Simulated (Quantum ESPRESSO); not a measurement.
# ZrS2 (P-3m1): phonons by level of theory, part 3 of 3

Aim: how far do the phonons of ZrS2 (P-3m1) hang on the functional and the potentials?

Quantum ESPRESSO 7.5; DFT LDA, scalar-relativistic, plane waves, PseudoDojo norm-conserving pseudopotentials.

So far, frequency from the forces (cm⁻¹): step 14 (a frozen mode, PBEsol, PseudoDojo NC) 323; step 21 (a frozen mode, PBE, PseudoDojo NC) 146; step 27 (check by a frozen phonon, PBE+D3(BJ), GBRV ultrasoft) 324; step 28 (a frozen mode, PBE+D3(BJ), GBRV ultrasoft) 157; step 33 (check by a frozen phonon, Wu-Cohen GGA, GBRV ultrasoft) 322.

**34. A frozen mode, Wu-Cohen GGA, GBRV ultrasoft**

frozen.in

```
&control
   calculation = 'scf'
   prefix = 'x'
   outdir = './tmp'
   pseudo_dir = './pseudo'
   tprnfor = .true.
/
&system
   ibrav = 0
   nat = 3
   ntyp = 2
   ecutwfc = 40.0
   ecutrho = 240.0
   input_dft = 'wc'
   occupations = 'fixed'
   nbnd = 14
/
&electrons
   conv_thr = 1.0d-11
   mixing_beta = 0.7
   electron_maxstep = 100
/
ATOMIC_SPECIES
 Zr     91.2240  Zr.upf
 S      32.0600  S.upf
CELL_PARAMETERS angstrom
     3.631745282    0.000000000    0.000000000
    -1.815872640    3.145183676    0.000000000
     0.000000000    0.000000000    5.870481149
ATOMIC_POSITIONS crystal
 Zr     0.002026780   0.003351774   0.000000000
 S      0.663783061   0.328564137   0.752204778
 S      0.330449728   0.661897470   0.247795222
K_POINTS automatic
 9 9 4 0 0 0
```

Launch:

```sh
OMP_NUM_THREADS=1 mpirun -n 8 pw.x -nk 8 -in frozen.in > frozen.out
```

It took 19 s on 8 MPI ranks of Arm Neoverse V1, shared host; 2.6 min of CPU time.

Read from the output:

* frequency from the forces: 157.7 cm⁻¹
* frequency from linear response: 157.1 cm⁻¹

The forces give 157.7 cm⁻¹ against 157.1 cm⁻¹ from linear response after the sum rule.

**35. Relaxing the cell and atoms, vdW-DF-cx, GBRV ultrasoft**

The potential files stay those of the level before; they were made for another functional, which input_dft overrides.

This step: DFT vdW-DF-cx, scalar-relativistic, plane waves, GBRV ultrasoft pseudopotentials (Quantum ESPRESSO 7.5).

relax.in

```
&control
   calculation = 'vc-relax'
   prefix = 'x'
   outdir = './tmp'
   pseudo_dir = './pseudo'
   tprnfor = .true.
   tstress = .true.
   forc_conv_thr = 2.0d-05
   etot_conv_thr = 1.0d-07
   nstep = 40
/
&system
   ibrav = 0
   nat = 3
   ntyp = 2
   ecutwfc = 48
   ecutrho = 288.0
   input_dft = 'vdw-df-cx'
   occupations = 'fixed'
   nbnd = 14
/
&electrons
   conv_thr = 1.0d-11
   mixing_beta = 0.7
   electron_maxstep = 100
/
&ions
/
&cell
   press_conv_thr = 0.2
/
ATOMIC_SPECIES
 Zr     91.2240  Zr.upf
 S      32.0600  S.upf
CELL_PARAMETERS angstrom
     3.596063989    0.000000000    0.000000000
    -1.798031992    3.114282769    0.000000000
     0.000000000    0.000000000    5.652541887
ATOMIC_POSITIONS crystal
 Zr     0.000000000   0.000000000   0.000000000
 S      0.666666667   0.333333333   0.743139567
 S      0.333333333   0.666666667   0.256860433
K_POINTS automatic
 12 12 6 0 0 0
```

Launch:

```sh
OMP_NUM_THREADS=1 mpirun -n 8 pw.x -nk 8 -in relax.in > relax.out
```

Wall time 3.4 min (8 MPI ranks); 27 min of CPU time.

The steps of the relaxation:

```tsv
step	energy less that of the first step (eV)	largest force (eV/Å)	pressure (GPa)	volume (Å³)
1	0.0000	0.2671	3.07	63.30
2	-0.0142	0.0104	1.03	64.30
3	-0.0161	0.0862	0.19	64.81
4	-0.0166	0.0939	0.03	64.99
5	-0.0170	0.0893	-0.04	65.12
6	-0.0176	0.0763	-0.08	65.28
7	-0.0182	0.0535	-0.10	65.49
8	-0.0189	0.0177	-0.08	65.79
9	-0.0192	0.0113	-0.04	66.03
10	-0.0193	0.0195	-0.01	66.13
11	-0.0195	0.0195	0.02	66.22
12	-0.0196	0.0084	0.02	66.22
13	-0.0196	0.0021	0.01	66.20
14	-0.0196	0.0001	0.00	66.19
15	-0.0197	0.0001	0.00	66.19
```

```tsv
conventional cell, symmetrised	before	after	change
a (Å)	3.596	3.633	+1.0 %
b (Å)	3.596	3.633	+1.0 %
c (Å)	5.653	5.791	+2.5 %
volume (Å³/atom)	21.10	22.06	+4.6 %
```

The atoms that moved most (Å, as changes of fractional coordinates times the final cell):

```tsv
atom	dx	dy	dz	length
S2	0.000	0.000	0.026	0.026
S3	0.000	0.000	-0.026	0.026
```

Final coordinates:

```
CELL_PARAMETERS angstrom
3.63274 0.00000 0.00000
-1.81637 3.14604 0.00000
0.00000 0.00000 5.79142
ATOMIC_POSITIONS crystal
Zr 0.00000 0.00000 0.00000
S 0.66667 0.33333 0.74765
S 0.33333 0.66667 0.25235
```

Numbers from this step:

```
volume per atom   : 22.06 Å³
pressure          : 0.001667 GPa
gap on the k-mesh : 0.7040 eV
```

The volume changes by +4.6 % from the cell with which this run began.

**36. Ground state, vdW-DF-cx, GBRV ultrasoft**

scf.in

```
&control
   calculation = 'scf'
   prefix = 'x'
   outdir = './tmp'
   pseudo_dir = './pseudo'
   tprnfor = .true.
   tstress = .true.
/
&system
   ibrav = 0
   nat = 3
   ntyp = 2
   ecutwfc = 40.0
   ecutrho = 240.0
   input_dft = 'vdw-df-cx'
   occupations = 'fixed'
   nbnd = 14
/
&electrons
   conv_thr = 1.0d-12
   mixing_beta = 0.7
   electron_maxstep = 100
/
ATOMIC_SPECIES
 Zr     91.2240  Zr.upf
 S      32.0600  S.upf
CELL_PARAMETERS angstrom
     3.632739443    0.000000000    0.000000000
    -1.816369720    3.146044643    0.000000000
     0.000000000    0.000000000    5.791423575
ATOMIC_POSITIONS crystal
 Zr     0.000000000   0.000000000   0.000000000
 S      0.666666667   0.333333333   0.747646864
 S      0.333333333   0.666666667   0.252353136
K_POINTS automatic
 9 9 4 0 0 0
```

Launch:

```sh
OMP_NUM_THREADS=1 mpirun -n 8 pw.x -nk 8 -in scf.in > scf.out
```

It took 19 s on 8 MPI ranks; 2.5 min of CPU time.

Numbers from this step:

| Item | Value |
| --- | --- |
| pressure | 0.003667 GPa |
| gap on the k-mesh | 0.7422 eV |

**37. Linear response at Γ, vdW-DF-cx, GBRV ultrasoft**

It starts from a fresh copy of the ground state of step 36.

ph.in

```
phonons
&inputph
   prefix = 'x'
   outdir = './tmp'
   fildyn = 'g.dyn'
   tr2_ph = 1.0d-18
   epsil = .true.
/
0.000000000000 0.000000000000 0.000000000000
```

Launch:

```sh
OMP_NUM_THREADS=1 mpirun -n 8 ph.x -nk 8 -in ph.in > ph.out
```

Elapsed: 4.3 min, on 8 MPI ranks; 34 min of CPU time.

Read from the output:

* miss of the charge sum rule: 0.06433 e
* largest acoustic frequency at the zone centre before the sum rule: 4.43 cm⁻¹
* highest optical zone-centre mode (no LO-TO term): 323.7 cm⁻¹
* lowest optical zone-centre mode: 156.6 cm⁻¹
* mean high-frequency dielectric constant: 10.50
* largest Born charge in size (third of the trace): 5.428 e

Born charge (rows field, columns displacement), before the sum rule (e), principal values of the symmetric part by kind of site:

```tsv
atom	atoms with these values	low	middle	high	mean
Zr1	1	2.06	7.11	7.11	5.43
S2	2	-3.59	-3.59	-1.03	-2.74
```

In full for Zr1:

```
7.11 0.00 0.00
0.00 7.11 0.00
0.00 0.00 2.06
```

The acoustic modes at Γ come out as far as 4.4 cm⁻¹ from zero, where they should vanish, a small numerical error; the Born charges miss their sum rule by 0.064 e, too much: mesh or cutoff is short for the field response.

**38. Modes with the sum rule, vdW-DF-cx, GBRV ultrasoft**

dynmat.in

```
&input
   fildyn = 'g.dyn'
   asr = 'crystal'
   fileig = 'dynmat.eig'
   lperm = .true.
/
```

Launch:

```sh
dynmat.x -in dynmat.in > dynmat.out
```

It took 0.46 s on 1 thread.

Numbers from this step:

```
highest optical zone-centre mode (no LO-TO term) : 323.8 cm⁻¹
lowest optical zone-centre mode                  : 156.8 cm⁻¹
mean static dielectric constant                  : 38.02
```

Unit eigenvectors of the mass-weighted matrix after the sum rule; no LO-TO term. The modes at Γ (shares of kinetic energy by element, %):

```tsv
mode	frequency (cm⁻¹)	symmetry	Zr %	S %
1	0.0	acoustic	59	41
2	0.0	acoustic	59	41
3	0.0	acoustic	59	41
4	156.8	Eu	41	59
5	156.8	Eu	41	59
6	249.9	Eg	0	100
7	249.9	Eg	0	100
8	317.0	A1g	0	100
9	323.8	A2u	41	59
```

With vdW-DF-cx and GBRV ultrasoft the highest optical mode lies at 324 cm⁻¹, -0.7 % from the first level, in a cell 4.6 % larger.

**39. A frozen mode, vdW-DF-cx, GBRV ultrasoft**

frozen.in

```
&control
   calculation = 'scf'
   prefix = 'x'
   outdir = './tmp'
   pseudo_dir = './pseudo'
   tprnfor = .true.
/
&system
   ibrav = 0
   nat = 3
   ntyp = 2
   ecutwfc = 40.0
   ecutrho = 240.0
   input_dft = 'vdw-df-cx'
   occupations = 'fixed'
   nbnd = 14
/
&electrons
   conv_thr = 1.0d-11
   mixing_beta = 0.7
   electron_maxstep = 100
/
ATOMIC_SPECIES
 Zr     91.2240  Zr.upf
 S      32.0600  S.upf
CELL_PARAMETERS angstrom
     3.632739443    0.000000000    0.000000000
    -1.816369720    3.146044643    0.000000000
     0.000000000    0.000000000    5.791423575
ATOMIC_POSITIONS crystal
 Zr     0.000000000   0.000000000   0.001820485
 S      0.666666667   0.333333333   0.745056827
 S      0.333333333   0.666666667   0.249763099
K_POINTS automatic
 9 9 4 0 0 0
```

Launch:

```sh
OMP_NUM_THREADS=1 mpirun -n 8 pw.x -nk 8 -in frozen.in > frozen.out
```

Elapsed: 17 s, on 8 MPI ranks; 2.3 min of CPU time.

Numbers from this step:

* gap on the k-mesh: 0.7473 eV
* frequency from the forces: 323.7 cm⁻¹
* frequency from linear response: 323.8 cm⁻¹

The forces give 323.7 cm⁻¹ against 323.8 cm⁻¹ from linear response after the sum rule.

**40. A frozen mode, vdW-DF-cx, GBRV ultrasoft**

frozen.in: that of step 39 with these lines changed.

```diff
@@ -30,5 +30,5 @@
 ATOMIC_POSITIONS crystal
- Zr     0.000000000   0.000000000   0.001820485
- S      0.666666667   0.333333333   0.745056827
- S      0.333333333   0.666666667   0.249763099
+ Zr     0.001872252   0.003351472   0.000000000
+ S      0.664003169   0.328565442   0.747646864
+ S      0.330669836   0.661898775   0.252353136
 K_POINTS automatic
```

The job ended after 30 s (8 MPI ranks; 4 min of CPU time).

This step gave:

```
gap on the k-mesh              : 0.7470 eV
frequency from the forces      : 157.2 cm⁻¹
frequency from linear response : 156.8 cm⁻¹
```

The forces give 157.2 cm⁻¹ against 156.8 cm⁻¹ from linear response after the sum rule.

**41. Relaxing the cell and atoms, LDA, JTH PAW**

The potential files change with the level, under the same file names as before.

This step: DFT LDA, scalar-relativistic, plane waves, JTH PAW pseudopotentials (Quantum ESPRESSO 7.5).

relax.in: that of step 35 with these lines changed.

```diff
@@ -16,4 +16,3 @@
    ecutwfc = 48
-   ecutrho = 288.0
-   input_dft = 'vdw-df-cx'
+   ecutrho = 240.0
    occupations = 'fixed'
```

Launch:

```sh
OMP_NUM_THREADS=1 mpirun -n 8 pw.x -nk 8 -in relax.in > relax.out
```

It took 76 s on 8 MPI ranks.

Little changed from the start: no atom moved by 0.005 Å and no cell edge by 0.1 %.

Read from the output:

| Quantity | Value |
| --- | --- |
| volume per atom | 21.06 Å³ |
| pressure | -6.67e-4 GPa |
| gap on the k-mesh | 0.4598 eV |

**42. Ground state, LDA, JTH PAW**

scf.in

```
&control
   calculation = 'scf'
   prefix = 'x'
   outdir = './tmp'
   pseudo_dir = './pseudo'
   tprnfor = .true.
   tstress = .true.
/
&system
   ibrav = 0
   nat = 3
   ntyp = 2
   ecutwfc = 40.0
   ecutrho = 200.0
   occupations = 'fixed'
   nbnd = 14
/
&electrons
   conv_thr = 1.0d-12
   mixing_beta = 0.7
   electron_maxstep = 100
/
ATOMIC_SPECIES
 Zr     91.2240  Zr.upf
 S      32.0600  S.upf
CELL_PARAMETERS angstrom
     3.593624358    0.000000000    0.000000000
    -1.796812178    3.112169987    0.000000000
     0.000000000    0.000000000    5.649366534
ATOMIC_POSITIONS crystal
 Zr     0.000000000   0.000000000   0.000000000
 S      0.666666667   0.333333333   0.742979546
 S      0.333333333   0.666666667   0.257020454
K_POINTS automatic
 9 9 4 0 0 0
```

Launch:

```sh
OMP_NUM_THREADS=1 mpirun -n 8 pw.x -nk 8 -in scf.in > scf.out
```

The job ended after 6.2 s (8 MPI ranks).

Numbers from this step:

```yaml
pressure: -0.03367 GPa
gap_on_the_k_mesh: 0.5056 eV
```

**43. Linear response at Γ, LDA, JTH PAW**

It starts from a fresh copy of the ground state of step 42.

ph.in is that of step 37.

Launch:

```sh
OMP_NUM_THREADS=1 mpirun -n 8 ph.x -nk 8 -in ph.in > ph.out
```

Run time: 2.5 min. Hardware: 8 MPI ranks; 20 min of CPU time.

Read from the output:

```yaml
miss_of_the_charge_sum_rule: 0.08887 e
largest_acoustic_frequency_at_the_zone_centre_before_the_sum_rule: -0.71 cm⁻¹
highest_optical_zone_centre_mode_no_lo_to_term: 326.9 cm⁻¹
lowest_optical_zone_centre_mode: 164.6 cm⁻¹
mean_high_frequency_dielectric_constant: 11.87
largest_born_charge_in_size_third_of_the_trace: 5.570 e
```

Born charge (rows field, columns displacement), before the sum rule (e), principal values of the symmetric part by kind of site:

```tsv
atom	atoms with these values	low	middle	high	mean
Zr1	1	2.26	7.23	7.23	5.57
S2	2	-3.66	-3.66	-1.13	-2.82
```

In full for Zr1:

```
7.23 0.00 0.00
0.00 7.23 0.00
0.00 0.00 2.26
```

The acoustic modes at Γ come out as far as 0.7 cm⁻¹ from zero, where they should vanish, a small numerical error; the Born charges miss their sum rule by 0.089 e, too much: mesh or cutoff is short for the field response.

**44. Zone-centre analysis, LDA, JTH PAW**

dynmat.in is that of step 38.

Launch:

```sh
dynmat.x -in dynmat.in > dynmat.out
```

Run time: 0.46 s. Hardware: 1 thread.

Read from the output:

```
mean static dielectric constant : 38.99
```

Unit eigenvectors of the mass-weighted matrix after the sum rule; no LO-TO term. The modes at Γ (shares of kinetic energy by element, %):

```tsv
mode	frequency (cm⁻¹)	symmetry	Zr %	S %
1	0.0	acoustic	59	41
2	0.0	acoustic	59	41
3	0.0	acoustic	59	41
4	164.6	Eu	41	59
5	164.6	Eu	41	59
6	255.4	Eg	0	100
7	255.4	Eg	0	100
8	321.7	A1g	0	100
9	326.9	A2u	41	59
```

With LDA and JTH PAW the highest optical mode lies at 327 cm⁻¹, +0.2 % from the first level, in a cell 0.2 % smaller.

**45. All levels side by side**

Crystal sum rule. Levels:

```tsv
functional	potentials	ecutwfc (Ry)	k mesh	volume (Å³/atom)	pressure (GPa)	gap (eV)	optical mode 1 (cm⁻¹)	optical mode 2 (cm⁻¹)	optical mode 3 (cm⁻¹)	optical mode 4 (cm⁻¹)	optical mode 5 (cm⁻¹)	optical mode 6 (cm⁻¹)	mean ε∞	CPU time (s)
LDA	PseudoDojo norm-conserving	70	9x9x4	21.1	0	0.507	163.8	163.8	255.4	255.4	321	326.1	11.85	2251
PBEsol	PseudoDojo norm-conserving	66	9x9x4	22.36	0.01	0.803	157.6	157.6	250.2	250.2	312.7	323.2	10.41	2221
PBE	PseudoDojo norm-conserving	66	9x9x4	26.02	0.02	1.146	144.9	144.9	242.9	242.9	304.2	318.6	7.994	3129
PBE+D3(BJ)	GBRV ultrasoft	40	9x9x4	21.79	0.01	0.697	156.5	156.5	250.6	250.6	321.6	323.6	10.46	1560
Wu-Cohen GGA	GBRV ultrasoft	40	9x9x4	22.35	0	0.798	157.1	157.1	249.7	249.7	311.9	322.4	10.43	1549
vdW-DF-cx	GBRV ultrasoft	40	9x9x4	22.06	0	0.742	156.8	156.8	249.9	249.9	317	323.8	10.51	2202
LDA	JTH PAW	40	9x9x4	21.06	-0.03	0.506	164.6	164.6	255.4	255.4	321.7	326.9	11.87	1267
```

**46. Summary of results**

```
space group after relaxation                                                            : P-3m1
volume per atom                                                                         : 21.1 Å³
gap on the k-mesh                                                                       : 0.507 eV
highest optical zone-centre mode (no LO-TO term)                                        : 326.1 cm⁻¹
lowest optical zone-centre mode                                                         : 163.8 cm⁻¹
highest mode moved by the LO-TO term (probably not converged in the k mesh)             : 346.7 cm⁻¹
mean high-frequency dielectric constant (probably not converged in the k mesh)          : 11.9
largest Born charge in size (third of the trace) (probably not converged in the k mesh) : 5.57 e
mean static dielectric constant (probably not converged in the k mesh)                  : 39.2
imaginary optical modes at the zone centre, first level (no q mesh in this session)     : none
highest listed optical mode, LDA with PseudoDojo NC                                     : 326.1 cm⁻¹
highest listed optical mode, PBEsol with PseudoDojo NC                                  : 323.2 cm⁻¹
highest listed optical mode, PBE with PseudoDojo NC                                     : 318.6 cm⁻¹
highest listed optical mode, PBE+D3(BJ) with GBRV ultrasoft                             : 323.6 cm⁻¹
highest listed optical mode, Wu-Cohen GGA with GBRV ultrasoft                           : 322.4 cm⁻¹
highest listed optical mode, vdW-DF-cx with GBRV ultrasoft                              : 323.8 cm⁻¹
highest listed optical mode, LDA with JTH PAW                                           : 326.9 cm⁻¹
```

What this shows: Counted from their means, the levels span 22.2 % in volume and 2.6 % in the highest listed mode. ε∞ runs from 7.994 to 11.87 over the levels. At the LDA level the optical modes of ZrS2 (P-3m1) at the zone centre (no LO-TO term) run from 164 to 326 cm⁻¹. Along the directions run, the highest mode that the macroscopic field moves lies at 347 cm⁻¹. Lattice motion raises the mean dielectric constant from 11.85 to 39.24. The Born charges miss their sum rule by 0.085 e, a sign that the k mesh or the cutoff is short for the field response. ε∞, the Born charges and what follows from them are probably not converged in the k mesh. Of the 6 optical modes, 3 are infrared active alone and 3 are Raman active alone; inversion symmetry keeps the two sets apart. These are harmonic frequencies at zero temperature: anharmonic shifts and linewidths and thermal expansion are left out. The structure comes from a database and need not be the phase that is stable at ambient conditions.

Computed beside measured:

| quantity | measured | LDA PseudoDojo norm-conserving, Quantum ESPRESSO | PBEsol PseudoDojo norm-conserving, Quantum ESPRESSO | PBE PseudoDojo norm-conserving, Quantum ESPRESSO | PBE D3(BJ) GBRV ultrasoft, Quantum ESPRESSO | Wu-Cohen GBRV ultrasoft, Quantum ESPRESSO | vdW-DF-cx GBRV ultrasoft, Quantum ESPRESSO | LDA JTH, Quantum ESPRESSO |
| --- | --- | --- | --- | --- | --- | --- | --- | --- |
| lattice constant a (Å) | 3.663 | 3.596 (-1.8 %) | 3.627 (-1.0 %) | 3.685 (+0.6 %) | 3.633 (-0.8 %) | 3.632 (-0.9 %) | 3.633 (-0.8 %) | 3.594 (-1.9 %) |
| lattice constant c (Å) | 5.821 | 5.653 (-2.9 %) | 5.886 (+1.1 %) | 6.637 (+14.0 %) | 5.717 (-1.8 %) | 5.870 (+0.9 %) | 5.791 (-0.5 %) | 5.649 (-2.9 %) |
| band gap (gap on the k-mesh) (eV) | 1.68 | 0.51 (-1.17 eV) | 0.76 (-0.92 eV) | 1.12 (-0.56 eV) | 0.66 (-1.02 eV) | 0.75 (-0.93 eV) | 0.70 (-0.98 eV) | 0.46 (-1.22 eV) |
| Raman mode, Eg in-plane (cm⁻¹) | 248.8 | - | 250 (+0.6 %) | 243 (-2.4 %) | - | 250 (+0.4 %) | 250 (+0.4 %) | 255 (+2.7 %) |
| Raman mode, A1g out-of-plane (cm⁻¹) | 332.7 | - | 313 (-6.0 %) | 304 (-8.6 %) | - | 312 (-6.3 %) | 317 (-4.7 %) | 322 (-3.3 %) |

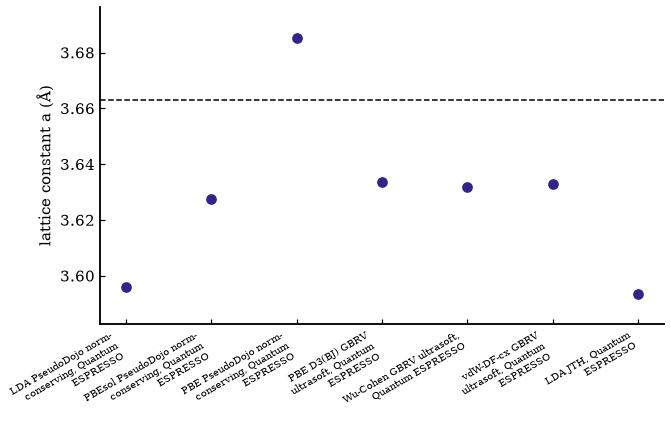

The lattice constant a by level; the dashed line is the measured value.

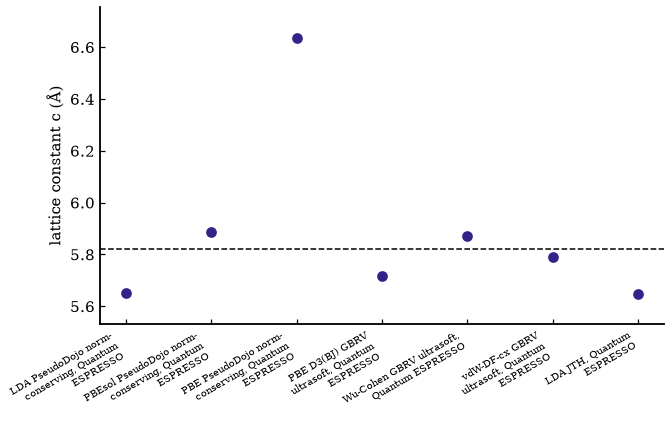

The lattice constant c by level; the dashed line is the measured value.

Measured values from arxiv:2212.01429 (2022), arxiv:2210.12074 (2022) and pmc:11193816 (2024).

Verdict: The lattice constant a is off by -1.8 % at LDA PseudoDojo norm-conserving, Quantum ESPRESSO: a clear miss. Of the levels listed, nearest comes PBE PseudoDojo norm-conserving, Quantum ESPRESSO (+0.6 %). The lattice constant c is off by -2.9 % at LDA PseudoDojo norm-conserving, Quantum ESPRESSO: a clear miss. Of the levels listed, nearest comes vdW-DF-cx GBRV ultrasoft, Quantum ESPRESSO (-0.5 %). The band gap is off by -1.17 eV at LDA PseudoDojo norm-conserving, Quantum ESPRESSO. Of the levels listed, nearest comes PBE PseudoDojo norm-conserving, Quantum ESPRESSO (-0.56 eV). Local and semilocal functionals usually give gaps below the measured ones. The computed gap is read on a k-mesh, which can miss the band edges. Zero-point and thermal motion shift the measured gap. For the Raman mode, of the levels listed nearest comes Wu-Cohen GBRV ultrasoft, Quantum ESPRESSO (+0.4 %, good agreement) and farthest LDA JTH, Quantum ESPRESSO (+2.7 %, good agreement). For the Raman mode, of the levels listed nearest comes LDA JTH, Quantum ESPRESSO (-3.3 %, fair agreement) and farthest PBE PseudoDojo norm-conserving, Quantum ESPRESSO (-8.6 %, a clear miss). The grades are ours: good and fair within 0.7 and 1.5 % for the lattice constant a, 0.8 and 2 % for the lattice constant c and 3 and 7 % for the Raman mode. For lattice constants and Raman mode the calculation has a static lattice, without zero-point motion or thermal expansion. Limits of convergence are named above.

[Host names and launcher messages were left out of these logs when they were recorded.]

[Logs are printed without paths, hosts, clocks, repeated set-up lines and the standing remarks that a program may print on its own settings, such as how far it seeks lower states.]

[Hosts, paths, dates, database ids (printed as entryN), source tags and the programs' standing remarks are cut or masked in the printed files.]
